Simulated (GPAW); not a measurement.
# Cl K-edge XANES of InCl (Cmcm), part 3 of 3

What does one-electron theory with a core hole give for the Cl K edge of InCl (Cmcm)?

GPAW 26.7.0; X-ray absorption from dipole matrix elements to empty bands, plane-wave PAW LDA.

So far. Step 6 (Excitation energy, Cl atom 3): The total-energy difference is 2825.68 eV. With the free-atom term of -17.80 eV for this edge, the photon energy is 2807.88 eV. Step 7 (Spectrum with HCH, Cl atom 3): The scaled spectrum changes by 10 % r.m.s. The highest intensity below 16 eV goes from 1.8 eV (1.79) to 1.8 eV (2.10).

## 8. Supercell without a hole, the energy reference

Level of this step: plane-wave PAW DFT, LDA, self-consistent field (GPAW).

The mesh changes for the next run, so it gets a reference energy of its own.

scf.py reads:

```python
import numpy as np
from ase import Atoms
from ase.parallel import parprint, paropen
from gpaw import GPAW, PW, FermiDirac, Mixer, MixerDif, setup_paths
from gpaw.test import gen
setup_paths.insert(0, '.')
gen('Cl', name='nch1s', xcname='LDA', corehole=(1, 0, 0), write_xml=True)
from gpaw.mpi import world
world.barrier()

atoms = Atoms('In8Cl8',
    cell=[[2.16343599, -6.10763665, 4.43369647],
     [2.16343599, 6.10763665, 4.43369647],
     [-8.65374395, 0, 0]],
    scaled_positions=[[0.23469874, 0.01530126, 0.8125],
     [0.73469874, 0.51530126, 0.0625],
     [0.23469874, 0.01530126, 0.3125],
     [0.73469874, 0.51530126, 0.5625],
     [0.26530126, 0.48469874, 0.9375],
     [0.76530126, 0.98469874, 0.1875],
     [0.26530126, 0.48469874, 0.4375],
     [0.76530126, 0.98469874, 0.6875],
     [0.0345731, 0.7154269, 0.9375],
     [0.5345731, 0.2154269, 0.1875],
     [0.0345731, 0.7154269, 0.4375],
     [0.5345731, 0.2154269, 0.6875],
     [0.4654269, 0.7845731, 0.8125],
     [0.9654269, 0.2845731, 0.0625],
     [0.4654269, 0.7845731, 0.3125],
     [0.9654269, 0.2845731, 0.5625]],
    pbc=True)
atoms.calc = calc = GPAW(legacy_gpaw=True, mode=PW(430), xc='LDA', setups={8: 'nch1s'},
    kpts={'size': (1, 1, 1), 'gamma': True}, occupations=FermiDirac(0.02),
    charge=0, mixer=Mixer(0.1, 5, 50), maxiter=150,
    convergence={'density': 0.0001}, txt='scf.txt')
energy = atoms.get_potential_energy() + calc.get_reference_energy()
ef = calc.get_fermi_level()
out = dict(energy=energy, fermi=ef, forces=atoms.get_forces().tolist())
parprint(f'all-electron energy {energy:.4f} eV, Fermi level {ef:.4f} eV')
ev = np.array([[calc.get_eigenvalues(k, s) for k in range(len(calc.get_ibz_k_points()))] for s in range(calc.get_number_of_spins())])
out['homo'], out['lumo'], out['counts'] = ev[ev < ef].max(), ev[ev > ef].min(), sorted(set((ev < ef).sum((0, 2)).tolist()))
out['filled'] = (ev[:, 0] < ef).sum(1).tolist()
import json
with paropen('out.json', 'w') as f:
    json.dump(out, f)
```

Launch:

```
$ OMP_NUM_THREADS=1 mpirun -n 4 gpaw python scf.py
```

Numbers of over 12 decimals in the logs are rounded to 6 here.

Log:

```text
Input parameters:
  convergence: {density: 0.0001}
  kpts: {gamma: True,
         size: (1, 1, 1)}
  maxiter: 150
  mixer: {backend: pulay,
          beta: 0.1,
          method: separate,
          nmaxold: 5,
          weight: 50}
  mode: {ecut: 430.0,
         name: pw}
  occupations: {fixmagmom: False,
                name: fermi-dirac,
                width: 0.02}
  setups: {8: nch1s}

Initialize ...

[...]
3s(2) :    -0.760282     1.143215
*s    :     0.239718
3p(5) :    -0.319739     1.008389
*p    :     0.680261
*d    :     0.000000
--------------------------------

Diagonalizing with gridspacing h=0.050

state   all-electron     PAW
-------------------------------
3s:      -0.760282    -0.760987
3p:      -0.319739    -0.320416
*d:                    0.046341
*f:                    0.076040
-------------------------------
all-electron energy -1378884.3023 eV, Fermi level 3.4292 eV
[key lines of the parts left out:]
Converged after 13 iterations.
Dipole moment: (0.000000, -0.000000, -0.000000) |e|*Ang
Free energy:    -56.941869
Fermi level: 3.42919
```

It took 12 s on 4 MPI ranks of Arm Neoverse N1, shared host; peak memory 0.23 GiB; 47 s of CPU time.

The run finished; it serves as a test, and its numbers are not taken as the result.

## 9. Spectrum with FCH, Cl atom 3

This attempt departs from the first core-hole run: k mesh of the field to 1×1×1.

xas.py reads:

```python
import numpy as np
from ase import Atoms
from ase.parallel import parprint, paropen
from gpaw import GPAW, PW, FermiDirac, Mixer, MixerDif, setup_paths
from gpaw.test import gen
setup_paths.insert(0, '.')
gen('Cl', name='fch1s', xcname='LDA', corehole=(1, 0, 1), write_xml=True)
from gpaw.mpi import world
world.barrier()

atoms = Atoms('In8Cl8',
    cell=[[2.16343599, -6.10763665, 4.43369647],
     [2.16343599, 6.10763665, 4.43369647],
     [-8.65374395, 0, 0]],
    scaled_positions=[[0.23469874, 0.01530126, 0.8125],
     [0.73469874, 0.51530126, 0.0625],
     [0.23469874, 0.01530126, 0.3125],
     [0.73469874, 0.51530126, 0.5625],
     [0.26530126, 0.48469874, 0.9375],
     [0.76530126, 0.98469874, 0.1875],
     [0.26530126, 0.48469874, 0.4375],
     [0.76530126, 0.98469874, 0.6875],
     [0.0345731, 0.7154269, 0.9375],
     [0.5345731, 0.2154269, 0.1875],
     [0.0345731, 0.7154269, 0.4375],
     [0.5345731, 0.2154269, 0.6875],
     [0.4654269, 0.7845731, 0.8125],
     [0.9654269, 0.2845731, 0.0625],
     [0.4654269, 0.7845731, 0.3125],
     [0.9654269, 0.2845731, 0.5625]],
    pbc=True)
atoms.calc = calc = GPAW(legacy_gpaw=True, mode=PW(430), xc='LDA', setups={8: 'fch1s'},
    kpts={'size': (1, 1, 1), 'gamma': True}, occupations=FermiDirac(0.02),
    charge=0, mixer=Mixer(0.1, 5, 50), maxiter=150,
    convergence={'density': 0.0001}, txt='scf.txt')
energy = atoms.get_potential_energy() + calc.get_reference_energy()
ef = calc.get_fermi_level()
out = dict(energy=energy, fermi=ef, forces=atoms.get_forces().tolist())
parprint(f'all-electron energy {energy:.4f} eV, Fermi level {ef:.4f} eV')
ev = np.array([[calc.get_eigenvalues(k, s) for k in range(len(calc.get_ibz_k_points()))] for s in range(calc.get_number_of_spins())])
out['homo'], out['lumo'], out['counts'] = ev[ev < ef].max(), ev[ev > ef].min(), sorted(set((ev < ef).sum((0, 2)).tolist()))
out['filled'] = (ev[:, 0] < ef).sum(1).tolist()

from ase.units import Ha
from gpaw.xas import dipole_matrix_elements
nb = int(calc.get_number_of_electrons() / 2) + 281
top, nb = nb, nb + 8 + nb // 12
nscf = calc.fixed_density(kpts={'size': (2, 2, 2), 'gamma': True}, nbands=nb,
    convergence={'bands': top, 'eigenstates': 1e-5}, maxiter=60, txt='nscf.txt')
cell = atoms.cell.array
ops = [cell.T @ U.T @ np.linalg.inv(cell.T) for U in nscf.wfs.kd.symmetry.op_scc]
filled = [80]  # bands filled in the ground state, by spin
E = np.arange(-6, 34, 0.1)
fwhm = np.interp(E, [4, 25], [0.9, 3.5])
Y, X, zero, highest = 0, 0, 1e9, 1e9
for spin in range(nscf.get_number_of_spins()):
    wfs = nscf.wfs
    A = dipole_matrix_elements(wfs.setups[8])
    eps = np.zeros((wfs.kd.nibzkpts, nb))
    d = np.zeros((3, A.shape[1], wfs.kd.nibzkpts, nb), complex)
    for kpt in wfs.kpt_u:
        if kpt.s == spin and 8 in kpt.P_ani:
            eps[kpt.k] = kpt.eps_n * Ha
            d[:, :, kpt.k] = (kpt.weight * wfs.nspins / 2) ** 0.5 * np.inner(A, kpt.P_ani[8])
    world.sum(eps)
    world.sum(d)
    T = np.einsum('amkn,bmkn->abkn', d, d.conj()).real
    T = sum(np.einsum('ai,ijkn,bj->abkn', R, T, R) for R in ops) / len(ops)
    empty = np.ones_like(eps, bool) & (np.arange(nb) >= filled[spin])
    zero, highest = min(zero, eps[empty].min()), min(highest, eps[:, top - 1].min())
    lines = [(eps, T, empty)] if spin == 0 else lines + [(eps, T, empty)]
for eps, T, empty in lines:
    f = np.einsum('aakn->akn', T).reshape(3, -1)
    x = eps.ravel() - zero
    w = np.interp(x, E, fwhm) / 2.35482
    g = np.exp(-0.5 * ((E[:, None] - x) / w) ** 2) / (w * (2 * np.pi) ** 0.5)
    Y = Y + (f * empty.ravel()) @ g.T
    X = X + (f * ~empty.ravel()) @ g.T
out.update(E=E.round(2).tolist(), xas=Y.tolist(), xes=X.tolist(), zero=zero, valid=highest - zero, nk=len(eps), nb=nb)
for i in range(0, len(E), 10):
    parprint(f'{E[i]:7.2f}', *(f'{v:10.3e}' for v in Y[:, i]))
import json
with paropen('out.json', 'w') as f:
    json.dump(out, f)
```

Launch:

```
$ OMP_NUM_THREADS=1 mpirun -n 4 gpaw python xas.py
```

Log:

```text
Input parameters:
  convergence: {density: 0.0001}
  kpts: {gamma: True,
         size: (1, 1, 1)}
  maxiter: 150
  mixer: {backend: pulay,
          beta: 0.1,
          method: separate,
          nmaxold: 5,
          weight: 50}
  mode: {ecut: 430.0,
         name: pw}
  occupations: {fixmagmom: False,
                name: fermi-dirac,
                width: 0.02}
  setups: {8: fch1s}

Initialize ...

[...]
3s:      -1.303438    -1.304343
3p:      -0.820961    -0.822054
*d:                   -0.151956
*f:                   -0.015229
-------------------------------
all-electron energy -1376063.1333 eV, Fermi level 3.3106 eV
  -6.00  4.286e-62  6.494e-61  6.778e-63
  -5.00  9.646e-46  1.507e-44  3.713e-46
  -4.00  2.309e-32  3.740e-31  2.188e-32
  -3.00  5.891e-22  9.949e-21  1.381e-21
[...]
32.00  1.461e-06  1.358e-06  1.660e-06
  33.00  1.621e-06  1.440e-06  1.656e-06
[key lines of the parts left out:]
Converged after 15 iterations.
Dipole moment: (-0.920603, 1.308179, -0.552421) |e|*Ang
Free energy:    -71.841839
Fermi level: 3.31061
```

Run time: 9.7 min. Hardware: 4 MPI ranks; peak memory 0.62 GiB; 39 min of CPU time.

The run finished. A setting was moved off its sound value on purpose, so it serves as a test and not as the result.

The fault put into the input: the field is made at the zone centre alone.

The scaled spectrum changes by 1 % r.m.s. The highest intensity below 16 eV goes from 1.8 eV (1.79) to 1.7 eV (1.81).

| E (eV) | first run | this run |
| --- | --- | --- |
| -2.0 | 0.00 | 0.00 |
| -0.5 | 0.07 | 0.07 |
| 1.0 | 1.30 | 1.31 |
| 2.5 | 1.02 | 1.01 |
| 4.0 | 0.78 | 0.79 |
| 5.5 | 0.47 | 0.47 |
| 7.0 | 0.48 | 0.47 |
| 8.5 | 0.87 | 0.86 |
| 10.0 | 0.95 | 0.95 |
| 11.5 | 1.11 | 1.12 |
| 13.0 | 1.13 | 1.13 |
| 14.5 | 1.17 | 1.17 |
| 16.0 | 1.25 | 1.25 |
| 17.5 | 1.25 | 1.25 |
| 19.0 | 1.16 | 1.16 |
| 20.5 | 1.00 | 1.00 |
| 22.0 | 0.96 | 0.96 |
| 23.5 | 1.04 | 1.04 |
| 25.0 | 1.11 | 1.12 |
| 26.5 | 1.06 | 1.07 |
| 28.0 | 0.99 | 0.99 |
| 29.5 | 0.93 | 0.93 |
| 31.0 | 0.88 | 0.88 |

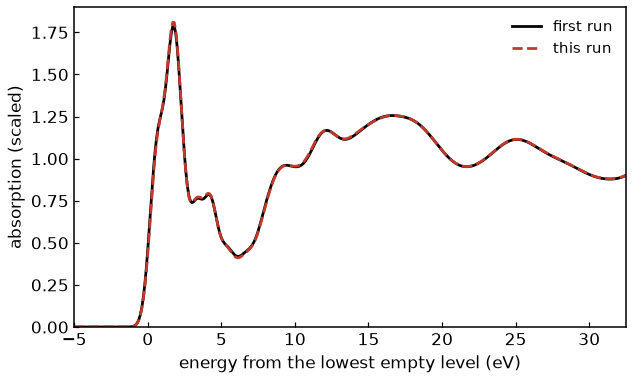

This run beside the first core-hole run.

## 10. With and without the hole

Both curves are counted from their own zero, so only the shift of weight within the empty states shows.

| E (eV) | no hole | FCH |
| --- | --- | --- |
| -2.0 | 0.00 | 0.00 |
| -1.0 | 0.00 | 0.00 |
| 0.0 | 0.19 | 0.46 |
| 1.0 | 1.23 | 1.30 |
| 2.0 | 2.13 | 1.66 |
| 3.0 | 1.34 | 0.74 |
| 4.0 | 1.11 | 0.78 |
| 5.0 | 0.97 | 0.53 |
| 6.0 | 0.54 | 0.42 |
| 7.0 | 0.42 | 0.48 |
| 8.0 | 0.55 | 0.73 |
| 9.0 | 0.80 | 0.94 |
| 10.0 | 0.88 | 0.95 |
| 11.0 | 0.85 | 1.03 |
| 12.0 | 0.93 | 1.16 |
| 13.0 | 0.91 | 1.13 |
| 14.0 | 1.01 | 1.14 |
| 15.0 | 1.07 | 1.20 |
| 16.0 | 1.07 | 1.25 |
| 17.0 | 1.11 | 1.25 |
| 18.0 | 1.15 | 1.23 |
| 19.0 | 1.15 | 1.16 |
| 20.0 | 1.09 | 1.05 |
| 21.0 | 0.98 | 0.97 |
| 22.0 | 0.89 | 0.96 |
| 23.0 | 0.88 | 1.00 |
| 24.0 | 0.93 | 1.07 |
| 25.0 | 1.01 | 1.11 |
| 26.0 | 1.05 | 1.09 |
| 27.0 | 1.04 | 1.04 |
| 28.0 | 0.97 | 0.99 |
| 29.0 | 0.89 | 0.95 |
| 30.0 | 0.82 | 0.91 |
| 31.0 | 0.80 | 0.88 |
| 32.0 | 0.80 | 0.88 |

With each curve scaled to its own mean, the area from −2 to 6 eV with the hole is 5.7 against 7.3, and the centre of weight from −1 to 20 eV moves by +0.7 eV (first and strongest maxima below 20 eV: 2.3 eV (2.30), 9.7 eV (0.89) and 18.5 eV (1.16) without the hole, 1.8 eV (1.79), 12.2 eV (1.17) and 16.6 eV (1.26) with it): the weight at the onset falls, probably as the absorber's own filled states drop away from the neighbours' empty ones and mix less with them.

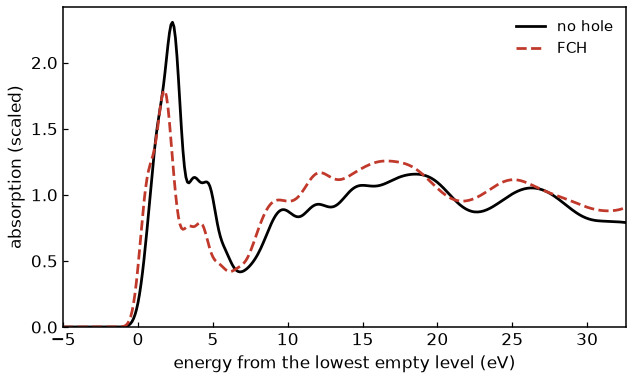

The Cl K edge with and without the core hole, each from its own zero; the highest intensity below 16 eV lies at 1.8 eV with the hole.

## 11. What came out

```
absorber and edge                               : Cl K, atom 3 of the ground-state input (counted from 1)
surroundings                                    : 1 In at 2.82 Å and 4 In at 3.16 Å (distorted square pyramidal, site symmetry m2m)
highest intensity below 16 eV                   : 1.8 eV above the zero, height 1.79
photon energy of the zero, with the added terms : 2807.9 eV (raw 2825.7 eV; LDA puts this hole about 10 eV below PBE, itself good to a few eV)
```

What this shows: The Cl K edge of atom 3, with 1 In at 2.82 Å and 4 In at 3.16 Å (distorted square pyramidal, site symmetry m2m), has its highest intensity of the first 16 eV at 1.8 eV above the zero, near 2810 eV in photon energy (LDA puts this hole about 10 eV below PBE, itself good to a few eV), 1.8 times the mean level of the first 20 eV (Gaussian full width 0.9 eV up to 4 eV, rising linearly to 3.5 eV at 25 eV). With each curve scaled to its own mean, the area from −2 to 6 eV with the hole is 5.7 against 7.3, and the centre of weight from −1 to 20 eV moves by +0.7 eV (first and strongest maxima below 20 eV: 2.3 eV (2.30), 9.7 eV (0.89) and 18.5 eV (1.16) without the hole, 1.8 eV (1.79), 12.2 eV (1.17) and 16.6 eV (1.26) with it): the weight at the onset falls, probably as the absorber's own filled states drop away from the neighbours' empty ones and mix less with them. The neutral-cell energy lies +0.0 eV from the charged-cell zero, a gap made of the charged-cell error and of where the added electron settles. Changing the core hole from full to half alters the shape by 10 % r.m.s., a modest effect on the whole. At the Cl K edge of atom 3 polarisation matters most near 1.8 eV, where the curves differ by 1.2 on this scale. The gap reads 1.09 to 1.60 eV on different meshes, so it is partly a figure of the sampling, and the zero with it. The mesh is coarse (0.44 Å⁻¹ between points), so small maxima may be mesh ripples. The structure is a computed Materials Project entry and may be a hypothetical form.

[Banner, clock and machine lines of the logs are left out without a mark of their own.]

[Logs are printed without paths, hosts, clocks, repeated set-up lines and the standing remarks that a program may print on its own settings, such as how far it seeks lower states.]

[Hosts, paths, dates, database ids (printed as entryN), source tags and the programs' standing remarks are cut or masked in the printed files.]

[Lists of maxima count a maximum above −3 eV only where it reaches 4 % of the highest in the window and stands out from its surroundings by 2 % of it (1.5 % where it reaches 55 %); shoulders and weaker maxima are passed over, and of the rest the first, up to two pre-edge ones and the few strongest are named.]
